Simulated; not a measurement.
# Ge2O (singlet): PBE, r2SCAN, PBE0, B3LYP, wB97M-V, B2PLYP, RKS PBE0 over vertical spin and charge gaps and displaced geometries, cc-pVDZ, part 2 of 3

Gaussian basis; cc-pVDZ, all electrons in the functionals, frozen cores in the correlation of double hybrids and RPA. Earlier steps stand in the parts before.

**13. PBE0, displaced geometry v1**

The input, in.yaml:

```yaml
crystal:
  periodic: [false, false, false]
  atoms:
    - {symbol: Ge, position_ang: [-0.015433, -0.009008, 2.153624]}
    - {symbol: Ge, position_ang: [-0.016266, -0.025151, -0.241270]}
    - {symbol: O, position_ang: [0.031698, 0.034159, -1.912354]}
basis:
  gaussian: {orbitals: cc-pVDZ}
magnetization: {spin_polarized: true, initial_magnetization: 0}
hamiltonian: {xc: {name: PBE0}}
output: {forces: true, orbitals: {seedname: orbitals}}
```

Launch:

```sh
$ dft run in.yaml --threads 1 --pin off --events-out ev --progress --plain --max-ram 2393MiB
```

What it wrote:

```text
Functional definition: PBE0
  name "PBE0"
  cite "Adamo & Barone, J. Chem. Phys. 110, 6158 (1999) doi:10.1063/1.478522"
  cite "Perdew, Burke & Ernzerhof, Phys. Rev. Lett. 77, 3865 (1996) doi:10.1103/PhysRevLett.77.3865"
  parent pbe
  parameter a = 0.25
  parameter kappa = 0.804
  parameter beta = 0.06672455060314922
  exchange = (1 - a)*pbe_x(kappa = kappa, mu = beta*pi^2/3) + a*exact_x
  correlation = pbe_c(beta = beta)
787 factors; integrals over basis functions are off by at most 5.8e-4 eV
mean field evaluation 1: about -115053.9132 eV, gradient 4.4e1 eV
mean field evaluation 2: about -114851.7273 eV, gradient 1.4e2 eV
mean field evaluation 4: about -115060.4832 eV, gradient 1.6e1 eV
mean field evaluation 8: about -115062.9739 eV, gradient 4.0e-1 eV
mean field evaluation 16: about -115062.9883 eV, gradient 6.6e-5 eV
mean field evaluation 32: about -115063.6561 eV, gradient 9.5e-6 eV
mean field evaluation 64: about -115062.9266 eV, gradient 2.3e0 eV
mean field -115063.65609875 eV, -4228.5113686817 hartree, gradient 2.9e-11 eV, S^2 1.008092; 8 other end points of the search recorded, 0 dependent functions left out
the calculation of the forces begins
reference -115063.65611981 eV, -4228.5113694559 hartree; 36, 36 occupied and 32, 32 virtual orbitals, 787 factors
Total energy: -115063.65611981 eV, -4228.5113694559 hartree
Atom 0 at    -0.015433    -0.009008     2.153624 Å, force    -0.010550    -0.015539    -0.032311 eV/Å
Atom 1 at    -0.016266    -0.025151    -0.241270 Å, force     0.068286     0.090214    -1.453011 eV/Å
Atom 2 at     0.031698     0.034159    -1.912354 Å, force    -0.057736    -0.074675     1.485322 eV/Å
Dipole moment:    -0.018299    -0.022483     0.660853 e Å
```

Wall time 72 s (1 thread of Arm Neoverse V1, shared host); peak memory 0.34 GiB.

From the report: ⟨S²⟩ of the determinant 1.008 (pure singlet: 0.00). The determinant of PBE0 (⟨S²⟩ 1.01) is far from a pure spin state, so its energy mixes those of several spin states; that is harmless only where they are near-degenerate.

From charge 0, singlet: +2.5 kJ/mol.

**14. PBE0, displaced geometry v2**

The input, in.yaml:

```yaml
crystal:
  periodic: [false, false, false]
  atoms:
    - {symbol: Ge, position_ang: [0.084376, 0.005225, 2.126982]}
    - {symbol: Ge, position_ang: [-0.080498, 0.013599, -0.245166]}
    - {symbol: O, position_ang: [-0.003878, -0.018825, -1.881816]}
basis:
  gaussian: {orbitals: cc-pVDZ}
magnetization: {spin_polarized: true, initial_magnetization: 0}
hamiltonian: {xc: {name: PBE0}}
output: {orbitals: {seedname: orbitals}}
```

Same command.

What it wrote, shortened:

```text
Functional definition: PBE0
  name "PBE0"
  cite "Adamo & Barone, J. Chem. Phys. 110, 6158 (1999) doi:10.1063/1.478522"
  cite "Perdew, Burke & Ernzerhof, Phys. Rev. Lett. 77, 3865 (1996) doi:10.1103/PhysRevLett.77.3865"
  parent pbe
[...]
789 factors; integrals over basis functions are off by at most 5.9e-4 eV
[...]
mean field -115063.67665065 eV, -4228.5121239501 hartree, gradient 3.2e-6 eV, S^2 1.007743; 8 other end points of the search recorded, 0 dependent functions left out
reference -115063.67667181 eV, -4228.5121247276 hartree; 36, 36 occupied and 32, 32 virtual orbitals, 789 factors
Total energy: -115063.67667181 eV, -4228.5121247276 hartree
```

Run time: 43 s. Hardware: 1 thread of Arm Neoverse V1, shared host; peak memory 0.34 GiB.

From the report: ⟨S²⟩ of the determinant 1.008 (pure singlet: 0.00). The determinant of PBE0 (⟨S²⟩ 1.01) is far from a pure spin state, so its energy mixes those of several spin states; that is harmless only where they are near-degenerate.

From charge 0, singlet: +0.5 kJ/mol.

The fields below are evaluated on a grid from the run's orbitals.

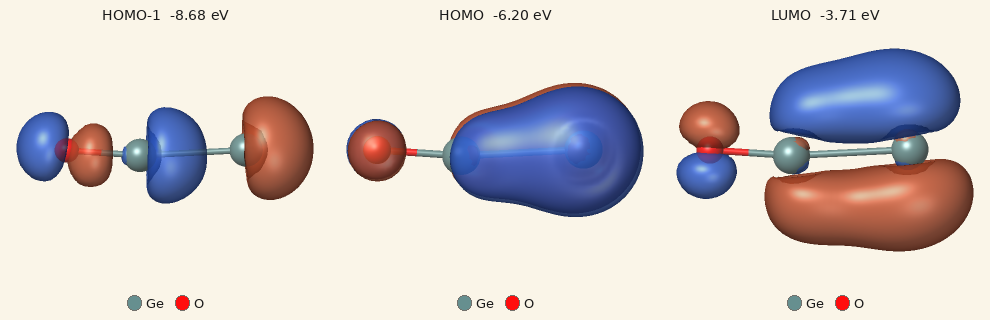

Frontier orbitals at PBE0/cc-pVDZ (alpha spin); each surface holds 70 % of the orbital's density, blue and red mark the sign.

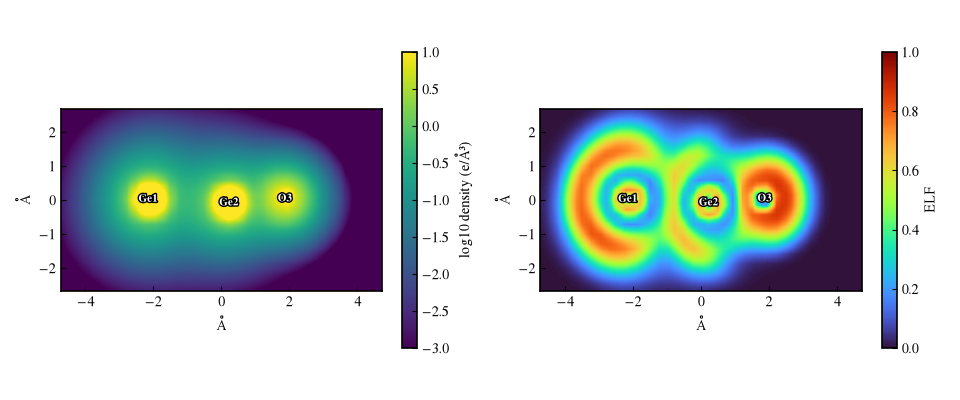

Density (left) and ELF (right) in a plane through or near 3 of the atoms.

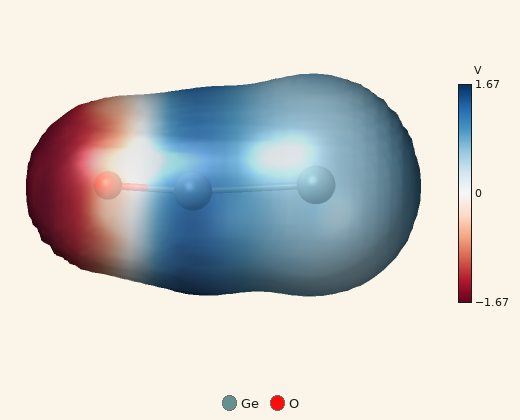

Electrostatic potential on the surface of density 0.002 e/bohr³; red is low, blue high. It runs from -1.67 V near O3 to 1.48 V near Ge2.

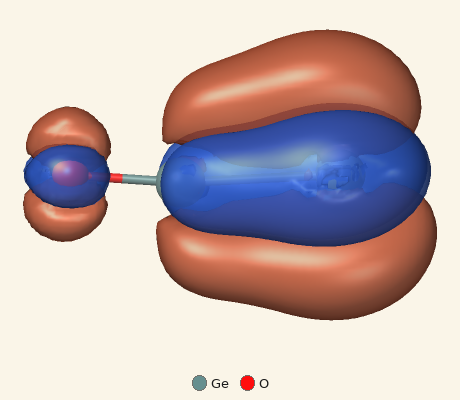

Spin density at ±0.01 e/Å³ (alpha excess blue, beta excess red).

**15. B3LYP, charge 0, singlet**

The input, in.yaml:

```yaml
crystal:
  periodic: [false, false, false]
  atoms:
    - {symbol: Ge, position_ang: [0.000000, 0.000000, 2.131984]}
    - {symbol: Ge, position_ang: [0.000000, 0.000000, -0.251757]}
    - {symbol: O, position_ang: [0.000000, 0.000000, -1.880227]}
basis:
  gaussian: {orbitals: cc-pVDZ}
magnetization: {spin_polarized: true, initial_magnetization: 0}
hamiltonian: {xc: {name: B3LYP}}
```

The command is unchanged.

What it wrote, shortened:

```text
Functional definition: B3LYP
  name "B3LYP"
  cite "Stephens, Devlin, Chabalowski & Frisch, J. Phys. Chem. 98, 11623 (1994) doi:10.1021/j100096a001"
  cite "Becke, Phys. Rev. A 38, 3098 (1988) doi:10.1103/PhysRevA.38.3098"
  cite "Lee, Yang & Parr, Phys. Rev. B 37, 785 (1988) doi:10.1103/PhysRevB.37.785"
  cite "Vosko, Wilk & Nusair, Can. J. Phys. 58, 1200 (1980) doi:10.1139/p80-159"
[...]
789 factors; integrals over basis functions are off by at most 5.9e-4 eV
[...]
mean field -115082.65140789 eV, -4229.2094334171 hartree, gradient 1.6e-5 eV, S^2 1.005621; 5 other end points of the search recorded, 0 dependent functions left out
reference -115082.65159834 eV, -4229.2094404160 hartree; 36, 36 occupied and 32, 32 virtual orbitals, 789 factors
Total energy: -115082.65159834 eV, -4229.2094404160 hartree
```

Run time: 18 s. Hardware: 1 thread of Arm Neoverse V1, shared host.

From the report: ⟨S²⟩ of the determinant 1.006 (pure singlet: 0.00). The determinant of B3LYP (⟨S²⟩ 1.01) is far from a pure spin state, so its energy mixes those of several spin states; that is harmless only where they are near-degenerate.

**16. B3LYP, charge 0, triplet**

in.yaml: that of step 15 with these lines changed.

```diff
@@ -8,3 +8,3 @@
   gaussian: {orbitals: cc-pVDZ}
-magnetization: {spin_polarized: true, initial_magnetization: 0}
+magnetization: {spin_polarized: true, initial_magnetization: 2}
 hamiltonian: {xc: {name: B3LYP}}
```

Same command.

What it wrote, shortened:

```text
Functional definition: B3LYP
  name "B3LYP"
  cite "Stephens, Devlin, Chabalowski & Frisch, J. Phys. Chem. 98, 11623 (1994) doi:10.1021/j100096a001"
  cite "Becke, Phys. Rev. A 38, 3098 (1988) doi:10.1103/PhysRevA.38.3098"
  cite "Lee, Yang & Parr, Phys. Rev. B 37, 785 (1988) doi:10.1103/PhysRevB.37.785"
  cite "Vosko, Wilk & Nusair, Can. J. Phys. 58, 1200 (1980) doi:10.1139/p80-159"
[...]
789 factors; integrals over basis functions are off by at most 5.9e-4 eV
[...]
mean field -115082.82806829 eV, -4229.2159255672 hartree, gradient 4.4e-5 eV, S^2 2.007065; 0 other end points of the search recorded, 0 dependent functions left out
reference -115082.82825977 eV, -4229.2159326038 hartree; 37, 35 occupied and 31, 33 virtual orbitals, 789 factors
Total energy: -115082.82825977 eV, -4229.2159326038 hartree
```

Wall time 4.6 s (1 thread of Arm Neoverse V1, shared host).

From the report: ⟨S²⟩ of the determinant 2.007 (pure triplet: 2.00).

From charge 0, singlet: -17.0 kJ/mol.

**17. B3LYP, charge 1, doublet**

in.yaml: that of step 16 with these lines changed.

```diff
@@ -8,3 +8,4 @@
   gaussian: {orbitals: cc-pVDZ}
-magnetization: {spin_polarized: true, initial_magnetization: 2}
+total_charge: 1
+magnetization: {spin_polarized: true, initial_magnetization: 1}
 hamiltonian: {xc: {name: B3LYP}}
```

Same command.

What it wrote, shortened:

```text
Functional definition: B3LYP
  name "B3LYP"
  cite "Stephens, Devlin, Chabalowski & Frisch, J. Phys. Chem. 98, 11623 (1994) doi:10.1021/j100096a001"
  cite "Becke, Phys. Rev. A 38, 3098 (1988) doi:10.1103/PhysRevA.38.3098"
  cite "Lee, Yang & Parr, Phys. Rev. B 37, 785 (1988) doi:10.1103/PhysRevB.37.785"
  cite "Vosko, Wilk & Nusair, Can. J. Phys. 58, 1200 (1980) doi:10.1139/p80-159"
[...]
785 factors; integrals over basis functions are off by at most 5.9e-4 eV
[...]
mean field -115074.42453763 eV, -4228.9071015113 hartree, gradient 5.5e-5 eV, S^2 0.754037; 4 other end points of the search recorded, 0 dependent functions left out
reference -115074.42473334 eV, -4228.9071087038 hartree; 36, 35 occupied and 32, 33 virtual orbitals, 785 factors
Total energy: -115074.42473334 eV, -4228.9071087038 hartree
```

It took 8.5 s on 1 thread of Arm Neoverse V1, shared host.

From the report: ⟨S²⟩ of the determinant 0.754 (pure doublet: 0.75).

From charge 0, singlet: +793.8 kJ/mol.

**18. B3LYP, displaced geometry v1**

The input, in.yaml:

```yaml
crystal:
  periodic: [false, false, false]
  atoms:
    - {symbol: Ge, position_ang: [-0.015433, -0.009008, 2.153624]}
    - {symbol: Ge, position_ang: [-0.016266, -0.025151, -0.241270]}
    - {symbol: O, position_ang: [0.031698, 0.034159, -1.912354]}
basis:
  gaussian: {orbitals: cc-pVDZ}
magnetization: {spin_polarized: true, initial_magnetization: 0}
hamiltonian: {xc: {name: B3LYP}}
```

The command is unchanged.

What it wrote, shortened:

```text
Functional definition: B3LYP
  name "B3LYP"
  cite "Stephens, Devlin, Chabalowski & Frisch, J. Phys. Chem. 98, 11623 (1994) doi:10.1021/j100096a001"
  cite "Becke, Phys. Rev. A 38, 3098 (1988) doi:10.1103/PhysRevA.38.3098"
  cite "Lee, Yang & Parr, Phys. Rev. B 37, 785 (1988) doi:10.1103/PhysRevB.37.785"
  cite "Vosko, Wilk & Nusair, Can. J. Phys. 58, 1200 (1980) doi:10.1139/p80-159"
[...]
787 factors; integrals over basis functions are off by at most 5.8e-4 eV
[...]
mean field -115082.65026112 eV, -4229.2093912740 hartree, gradient 3.2e-6 eV, S^2 1.006237; 8 other end points of the search recorded, 0 dependent functions left out
reference -115082.65045241 eV, -4229.2093983040 hartree; 36, 36 occupied and 32, 32 virtual orbitals, 787 factors
Total energy: -115082.65045241 eV, -4229.2093983040 hartree
```

It took 49 s on 1 thread of Arm Neoverse V1, shared host; peak memory 0.33 GiB.

From the report: ⟨S²⟩ of the determinant 1.006 (pure singlet: 0.00). The determinant of B3LYP (⟨S²⟩ 1.01) is far from a pure spin state, so its energy mixes those of several spin states; that is harmless only where they are near-degenerate.

From charge 0, singlet: +0.1 kJ/mol.

**19. B3LYP, displaced geometry v2**

The input, in.yaml:

```yaml
crystal:
  periodic: [false, false, false]
  atoms:
    - {symbol: Ge, position_ang: [0.084376, 0.005225, 2.126982]}
    - {symbol: Ge, position_ang: [-0.080498, 0.013599, -0.245166]}
    - {symbol: O, position_ang: [-0.003878, -0.018825, -1.881816]}
basis:
  gaussian: {orbitals: cc-pVDZ}
magnetization: {spin_polarized: true, initial_magnetization: 0}
hamiltonian: {xc: {name: B3LYP}}
```

The command is unchanged.

What it wrote, shortened:

```text
Functional definition: B3LYP
  name "B3LYP"
  cite "Stephens, Devlin, Chabalowski & Frisch, J. Phys. Chem. 98, 11623 (1994) doi:10.1021/j100096a001"
  cite "Becke, Phys. Rev. A 38, 3098 (1988) doi:10.1103/PhysRevA.38.3098"
  cite "Lee, Yang & Parr, Phys. Rev. B 37, 785 (1988) doi:10.1103/PhysRevB.37.785"
  cite "Vosko, Wilk & Nusair, Can. J. Phys. 58, 1200 (1980) doi:10.1139/p80-159"
[...]
789 factors; integrals over basis functions are off by at most 5.9e-4 eV
[...]
mean field -115082.64988096 eV, -4229.2093773035 hartree, gradient 4.4e-6 eV, S^2 1.005866; 8 other end points of the search recorded, 0 dependent functions left out
reference -115082.65007333 eV, -4229.2093843728 hartree; 36, 36 occupied and 32, 32 virtual orbitals, 789 factors
Total energy: -115082.65007333 eV, -4229.2093843728 hartree
```

Run time: 49 s. Hardware: 1 thread of Arm Neoverse V1, shared host; peak memory 0.33 GiB.

From the report: ⟨S²⟩ of the determinant 1.006 (pure singlet: 0.00). The determinant of B3LYP (⟨S²⟩ 1.01) is far from a pure spin state, so its energy mixes those of several spin states; that is harmless only where they are near-degenerate.

From charge 0, singlet: +0.1 kJ/mol.

**20. wB97M-V, charge 0, singlet**

The input, in.yaml:

```yaml
crystal:
  periodic: [false, false, false]
  atoms:
    - {symbol: Ge, position_ang: [0.000000, 0.000000, 2.131984]}
    - {symbol: Ge, position_ang: [0.000000, 0.000000, -0.251757]}
    - {symbol: O, position_ang: [0.000000, 0.000000, -1.880227]}
basis:
  gaussian: {orbitals: cc-pVDZ}
magnetization: {spin_polarized: true, initial_magnetization: 0}
hamiltonian: {xc: {name: wB97M-V}}
output: {forces: true, orbitals: {seedname: orbitals}}
```

Same command.

What it wrote:

```text
Functional definition: wB97M-V
  name "wB97M-V"
  cite "Mardirossian & Head-Gordon, J. Chem. Phys. 144, 214110 (2016) doi:10.1063/1.4952647"
  cite "Becke, J. Chem. Phys. 107, 8554 (1997) doi:10.1063/1.475007"
  cite "Vydrov & Van Voorhis, J. Chem. Phys. 133, 244103 (2010) doi:10.1063/1.3521275"
  # Of w^i u^j: cxij and so on, Table III.
  parameter omega = 0.3/bohr
  parameter cx = 0.15
  parameter cx01 = 1.007
  parameter cx10 = 0.259
  parameter css00 = 0.443
  parameter css04 = -1.437
  parameter css10 = -4.535
  parameter css20 = -3.390
  parameter css43 = 4.278
  parameter cos00 = 1.000
  parameter cos10 = 1.358
  parameter cos20 = 2.924
  parameter cos21 = -8.812
  parameter cos60 = -1.390
  parameter cos61 = 9.142
  parameter b = 6.0
  parameter c = 0.01
  gx(w, u) = 1 - cx + cx01*u + cx10*w
  gss(w, u) = css00 + css04*u^4 + css10*w + css20*w^2 + css43*w^4*u^3
  gos(w, u) = cos00 + cos10*w + (cos20 + cos21*u)*w^2 + (cos60 + cos61*u)*w^6
  exchange = spin_sum(e_x_unif_sr(omega)*gx(b97_w, b97_u_x)) + cx*exact_x_sr(omega) + exact_x_lr(omega)
  correlation = spin_sum(e_c_pw_mod_same_spin*gss(b97_w, b97_u_same))
      + integral(e_c_pw_mod_opposite_spin*gos(b97_w_opposite, b97_u_opposite)) + vv10(b, c)
789 factors; integrals over basis functions are off by at most 5.9e-4 eV
184 factors; integrals over basis functions are off by at most 3.1e-6 eV
mean field evaluation 1: about -115064.4074 eV, gradient 4.2e1 eV
mean field evaluation 2: about -114960.5071 eV, gradient 1.4e2 eV
mean field evaluation 4: about -115072.6481 eV, gradient 4.7e0 eV
mean field evaluation 8: about -115072.8020 eV, gradient 1.2e-1 eV
mean field evaluation 16: about -115072.8021 eV, gradient 9.7e-5 eV
mean field evaluation 32: about -115063.1031 eV, gradient 4.3e1 eV
mean field evaluation 64: about -115072.8697 eV, gradient 1.8e0 eV
mean field -115073.37602088 eV, -4228.8685692316 hartree, gradient 2.3e-5 eV, S^2 1.007691; 5 other end points of the search recorded, 0 dependent functions left out
the calculation of the forces begins
reference -115073.37605207 eV, -4228.8685703778 hartree; 36, 36 occupied and 32, 32 virtual orbitals, 789 factors
Total energy: -115073.37605207 eV, -4228.8685703778 hartree
Atom 0 at     0.000000     0.000000     2.131984 Å, force     0.000000     0.000000     0.200208 eV/Å
Atom 1 at     0.000000     0.000000    -0.251757 Å, force     0.000000    -0.000000    -0.160938 eV/Å
Atom 2 at     0.000000     0.000000    -1.880227 Å, force    -0.000000     0.000000    -0.039270 eV/Å
Dipole moment:    -0.000000     0.000000     0.604017 e Å
```

Wall time 50 s (1 thread of Arm Neoverse V1, shared host); peak memory 0.34 GiB.

From the report: ⟨S²⟩ of the determinant 1.008 (pure singlet: 0.00). The determinant of wB97M-V (⟨S²⟩ 1.01) is far from a pure spin state, so its energy mixes those of several spin states; that is harmless only where they are near-degenerate.

**21. wB97M-V, charge 0, triplet**

in.yaml: that of step 20 with these lines changed.

```diff
@@ -8,4 +8,4 @@
   gaussian: {orbitals: cc-pVDZ}
-magnetization: {spin_polarized: true, initial_magnetization: 0}
+magnetization: {spin_polarized: true, initial_magnetization: 2}
 hamiltonian: {xc: {name: wB97M-V}}
-output: {forces: true, orbitals: {seedname: orbitals}}
+output: {orbitals: {seedname: orbitals}}
```

The command is unchanged.

What it wrote, shortened:

```text
Functional definition: wB97M-V
  name "wB97M-V"
  cite "Mardirossian & Head-Gordon, J. Chem. Phys. 144, 214110 (2016) doi:10.1063/1.4952647"
  cite "Becke, J. Chem. Phys. 107, 8554 (1997) doi:10.1063/1.475007"
  cite "Vydrov & Van Voorhis, J. Chem. Phys. 133, 244103 (2010) doi:10.1063/1.3521275"
  # Of w^i u^j: cxij and so on, Table III.
[...]
  gx(w, u) = 1 - cx + cx01*u + cx10*w
[...]
789 factors; integrals over basis functions are off by at most 5.9e-4 eV
184 factors; integrals over basis functions are off by at most 3.1e-6 eV
[...]
mean field -115073.60791631 eV, -4228.8770912315 hartree, gradient 3.6e-5 eV, S^2 2.010216; 0 other end points of the search recorded, 0 dependent functions left out
reference -115073.60794725 eV, -4228.8770923684 hartree; 37, 35 occupied and 31, 33 virtual orbitals, 789 factors
Total energy: -115073.60794725 eV, -4228.8770923684 hartree
```

Run time: 19 s. Hardware: 1 thread of Arm Neoverse V1, shared host; peak memory 0.33 GiB.

From the report: ⟨S²⟩ of the determinant 2.010 (pure triplet: 2.00).

From charge 0, singlet: -22.4 kJ/mol.

**22. wB97M-V, charge 1, doublet**

in.yaml: that of step 21 with these lines changed.

```diff
@@ -8,4 +8,5 @@
   gaussian: {orbitals: cc-pVDZ}
-magnetization: {spin_polarized: true, initial_magnetization: 2}
+total_charge: 1
+magnetization: {spin_polarized: true, initial_magnetization: 1}
 hamiltonian: {xc: {name: wB97M-V}}
-output: {orbitals: {seedname: orbitals}}
+output: {forces: true, orbitals: {seedname: orbitals}}
```

Launched as before.

What it wrote:

```text
Functional definition: wB97M-V
  name "wB97M-V"
  cite "Mardirossian & Head-Gordon, J. Chem. Phys. 144, 214110 (2016) doi:10.1063/1.4952647"
  cite "Becke, J. Chem. Phys. 107, 8554 (1997) doi:10.1063/1.475007"
  cite "Vydrov & Van Voorhis, J. Chem. Phys. 133, 244103 (2010) doi:10.1063/1.3521275"
  # Of w^i u^j: cxij and so on, Table III.
  parameter omega = 0.3/bohr
  parameter cx = 0.15
  parameter cx01 = 1.007
  parameter cx10 = 0.259
  parameter css00 = 0.443
  parameter css04 = -1.437
  parameter css10 = -4.535
  parameter css20 = -3.390
  parameter css43 = 4.278
  parameter cos00 = 1.000
  parameter cos10 = 1.358
  parameter cos20 = 2.924
  parameter cos21 = -8.812
  parameter cos60 = -1.390
  parameter cos61 = 9.142
  parameter b = 6.0
  parameter c = 0.01
  gx(w, u) = 1 - cx + cx01*u + cx10*w
  gss(w, u) = css00 + css04*u^4 + css10*w + css20*w^2 + css43*w^4*u^3
  gos(w, u) = cos00 + cos10*w + (cos20 + cos21*u)*w^2 + (cos60 + cos61*u)*w^6
  exchange = spin_sum(e_x_unif_sr(omega)*gx(b97_w, b97_u_x)) + cx*exact_x_sr(omega) + exact_x_lr(omega)
  correlation = spin_sum(e_c_pw_mod_same_spin*gss(b97_w, b97_u_same))
      + integral(e_c_pw_mod_opposite_spin*gos(b97_w_opposite, b97_u_opposite)) + vv10(b, c)
785 factors; integrals over basis functions are off by at most 5.9e-4 eV
184 factors; integrals over basis functions are off by at most 3.1e-6 eV
mean field evaluation 1: about -115040.7542 eV, gradient 7.0e1 eV
mean field evaluation 2: about -114784.6144 eV, gradient 1.4e2 eV
mean field evaluation 4: about -115064.5756 eV, gradient 8.7e0 eV
mean field evaluation 8: about -115065.2449 eV, gradient 6.2e-1 eV
mean field evaluation 16: about -115065.2622 eV, gradient 2.2e-2 eV
mean field evaluation 32: about -115064.8097 eV, gradient 2.6e0 eV
mean field -115065.26229356 eV, -4228.5703952522 hartree, gradient 5.4e-5 eV, S^2 0.755291; 2 other end points of the search recorded, 0 dependent functions left out
the calculation of the forces begins
reference -115065.26232701 eV, -4228.5703964817 hartree; 36, 35 occupied and 32, 33 virtual orbitals, 785 factors
Total energy: -115065.26232701 eV, -4228.5703964817 hartree
Atom 0 at     0.000000     0.000000     2.131984 Å, force     0.000000     0.000000     1.898096 eV/Å
Atom 1 at     0.000000     0.000000    -0.251757 Å, force     0.000000    -0.000000    -2.963246 eV/Å
Atom 2 at     0.000000     0.000000    -1.880227 Å, force    -0.000000     0.000000     1.065150 eV/Å
Dipole moment:    -0.000000    -0.000000     1.074476 e Å
```

Run time: 42 s. Hardware: 1 thread of Arm Neoverse V1, shared host; peak memory 0.33 GiB.

From the report: ⟨S²⟩ of the determinant 0.755 (pure doublet: 0.75).

From charge 0, singlet: +782.9 kJ/mol.

**23. B2PLYP, charge 0, singlet**

The input, in.yaml:

```yaml
crystal:
  periodic: [false, false, false]
  atoms:
    - {symbol: Ge, position_ang: [0.000000, 0.000000, 2.131984]}
    - {symbol: Ge, position_ang: [0.000000, 0.000000, -0.251757]}
    - {symbol: O, position_ang: [0.000000, 0.000000, -1.880227]}
basis:
  gaussian: {orbitals: cc-pVDZ}
magnetization: {spin_polarized: true, initial_magnetization: 0}
hamiltonian: {xc: {name: B2PLYP}}
correlation: {electrons: outside_noble_gas}
```

The command is unchanged.

What it wrote, shortened:

```text
Functional definition: B2PLYP
  name "B2PLYP"
  cite "Grimme, J. Chem. Phys. 124, 034108 (2006) doi:10.1063/1.2148954"
  cite "Becke, Phys. Rev. A 38, 3098 (1988) doi:10.1103/PhysRevA.38.3098"
  cite "Lee, Yang & Parr, Phys. Rev. B 37, 785 (1988) doi:10.1103/PhysRevB.37.785"
[...]
789 factors; integrals over basis functions are off by at most 5.9e-4 eV
[...]
mean field -115052.68078282 eV, -4228.1080332605 hartree, gradient 1.5e-6 eV, S^2 1.012707; 7 other end points of the search recorded, 0 dependent functions left out
29 core orbitals not correlated: weight in the atoms' cores, before any rotation towards them, 0.984 or more for the frozen orbitals, at most 0.015 for the correlated occupied ones
reference -115052.68090399 eV, -4228.1080377135 hartree; 7, 7 occupied and 32, 32 virtual orbitals, 789 factors
second order -12.30776040 eV of doubles, -0.00000000 eV of singles
Total energy: -115056.00399930 eV, -4228.2301592136 hartree
```

Run time: 26 s. Hardware: 1 thread of Arm Neoverse V1, shared host; peak memory 0.3 GiB.

From the report: ⟨S²⟩ of the determinant 1.013 (pure singlet: 0.00). The determinant of B2PLYP (⟨S²⟩ 1.01) is far from a pure spin state, so its energy mixes those of several spin states; that is harmless only where they are near-degenerate.

[end of part 2 of 3]
